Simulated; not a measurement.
# The refractive index n and extinction coefficient k of ZrO₂

ZrO₂ in the monoclinic space group P2₁/c, a = 5.146 Å, b = 5.208 Å, c = 5.315 Å and β = 99.2°. The run used PBEsol and spin–orbit coupling, for independent particles, on a mesh of 4 × 4 × 4 k-points with the bands interpolated in between, with Gaussian lines of 0.17 eV full width. The curves follow from the dielectric function for the field along z.

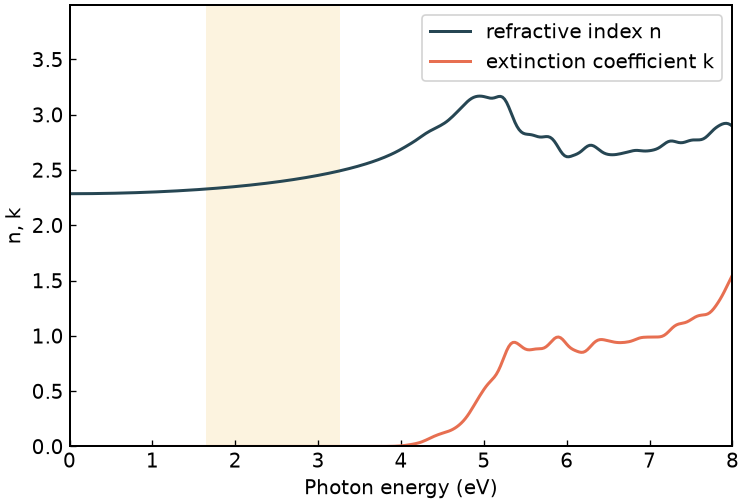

Far below the gap n is 2.29, and at 3 eV it has grown to 2.45. The smallest vertical gap is 3.69 eV. n is largest at 5.0 eV, with 3.17. Visible light is shaded. All of it lies below the calculated gap, so a perfect crystal would be colourless at this level.

Excitons, which would raise the index near the gap, are left out. Local fields are left out too. PBEsol as a rule gives too small a gap, and with it too large a refractive index.

Measured cost: 8 min on 8 threads of Arm Neoverse V1, shared host (SCF, optical response and bands, PBEsol, spin-orbit, ZrO2, 12 atoms, k-mesh 4×4×4, cutoff 420 eV, dense mesh 4×4×4).
